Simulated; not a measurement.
# CdS (P6_3mc): check of PAW against all-electron LAPW from a Python script

How well does PAW follow the all-electron answer for CdS (P6_3mc)? Aim: a check of PAW against all-electron LAPW, for CdS (P6_3mc), run from a script.

Computed with an electronic-structure code through its Python package. The levels of theory stand in the script.

## Step 1: The structure

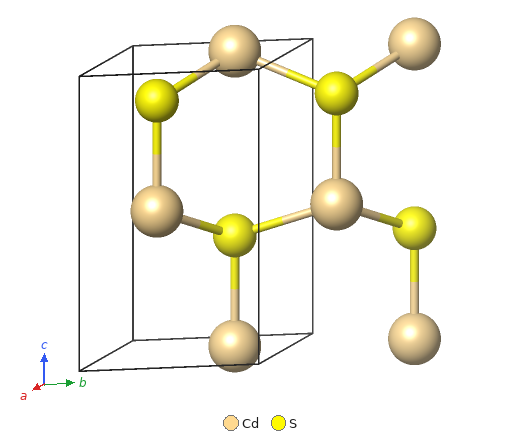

The structure that the script starts from, seen slightly off an axis (cadmium orange, sulfur yellow). 1×2×1 cells are drawn. Atoms on cell faces are repeated.

No structure file is read: the coordinates are typed or built in the script.

## Step 2: Script

Contents of cds_paw_lapw.py:

```python
from dataclasses import dataclass

import dft as az
import numpy as np


@dataclass
class RunConfig:
    xc: str = 'lda'
    kgrid: tuple[int, ...] = (6, 6, 4)
    smearing: str = 'fixed'


cfg = RunConfig()


def count_gap(report):
    # lowest empty less highest filled band, counting bands; zero where they overlap
    return max(report.get('gap_by_band_count_ev') or 0.0, 0.0)


def main() -> None:
    xtal = (
        az.Lattice.from_parameters(4.15, 4.15, 6.737, alpha=90, beta=90, gamma=120)
        .space_group(186)
        .atom('Cd', [1 / 3, 2 / 3, 0.0])
        .atom('S', [1 / 3, 2 / 3, 0.375])
    )

    calculation = (
        xtal.calculation()
        .functional(cfg.xc)
        .kpoints(*cfg.kgrid)
        .occupations(cfg.smearing)
        .stress()
        .forces()
        .band_table()
    )
    variants = {
        'PAW': calculation.pseudopotentials('paw'),
        'LAPW': calculation.pseudopotentials('all_electron', lapw=True),
    }
    rows = []
    for label, variant in variants.items():
        rep = variant.run(threads=1).report
        levels = np.array(rep['eigenvalues_ev'][0]) - rep['fermi_energy_ev']
        print(label, 'levels at the first k-point near E_F:', np.round(levels[np.abs(levels) < 5], 3))
        rows.append((label, rep['n_electrons'], np.trace(rep['stress_gpa']) / 3, float(np.abs(rep['forces_ev_ang']).max()), count_gap(rep)))
    for row in rows:
        print('; '.join(f'{name} = {round(v, 4) if isinstance(v, float) else v}' for name, v in zip(['treatment', 'electrons in bands', 'P GPa', 'max force component eV/A', 'gap by band count eV'], row)))


if __name__ == '__main__':
    main()
```

## Step 3: The calls as engine input

The engine receives this input (first run):

```yaml
crystal:
  lattice:
    a: 4.15
    b: 4.15
    c: 6.737
    alpha: 90.0
    beta: 90.0
    gamma: 120.0
  space_group: 186
  atoms:
    - { symbol: Cd, position: [0.3333333333333333, 0.6666666666666666, 0.0] }
    - { symbol: S, position: [0.3333333333333333, 0.6666666666666666, 0.375] }
kpoints:
  mp_grid:
    grid: [6, 6, 4]
hamiltonian:
  xc: lda
  pseudopotentials:
    kind: paw
scf:
  occupations:
    method: fixed
output:
  forces: true
  stress: true
  eigenvalues: true
```

## Step 4: Running it

The run is started by

```
$ python cds_paw_lapw.py
```

What it wrote:

```text
DeckWarning: basis.ecutwfc = 420 eV, auto-derived from the records' recommended cutoffs: set by Cd (normal level)
PAW levels at the first k-point near E_F: [-4.446 -0.773 -0.773 -0.047 -0.     0.     0.91   2.539]
LAPW levels at the first k-point near E_F: [-4.447 -0.774 -0.774 -0.047 -0.     0.     0.909  2.538]
treatment = PAW; electrons in bands = 52.0; P GPa = -3.1166; max force component eV/A = 0.0606; gap by band count eV = 0.9102
treatment = LAPW; electrons in bands = 68.0; P GPa = -3.0984; max force component eV/A = 0.0607; gap by band count eV = 0.9089
```

(Warnings from the package without file and line.)

It took 44 s on 1 thread of Arm Neoverse V2, shared host; peak memory 0.57 GiB.

## Step 5: What changed from run to run

The engine's inputs for the other runs:

Run 2, against run 1:

```diff
@@ -19 +19,2 @@
-    kind: paw
+    kind: all_electron
+    lapw: {}
```

## Step 6: The runs side by side

One row for each of the 2 runs:

| run | potentials | energy (eV/atom) | pressure (GPa) | gap on the mesh (eV) | SCF cycles | CPU time (s) |
| --- | --- | --- | --- | --- | --- | --- |
| 1 | paw | -4494.3095 | -3.12 | 0.91 | 7 | 4.3 |
| 2 | all_electron | -81465.2228 | -3.10 | 0.91 | 9 | 39 |

Totals hang on method, basis and potentials, so only like runs compare.

## Step 7: Summary of results

```
              quantity     value
         runs compared         2
difference in pressure  0.02 GPa
     difference in gap  0.001 eV
```

**Reading.** PAW gives -3.117 GPa and LAPW -3.098 GPa, 0.018 GPa apart. They took 4.3 and 39.5 s of processor time. Caveats:
- Under fixed occupations the level called the Fermi level is the highest filled one on the SCF mesh; off the mesh a filled band can lie a little above it.
- Gaps and levels are Kohn-Sham values on a finite set of k-points, without spin-orbit coupling.
- Pressure is positive in compression; the treatments may keep other shells as core, so totals and counts of electrons can differ.
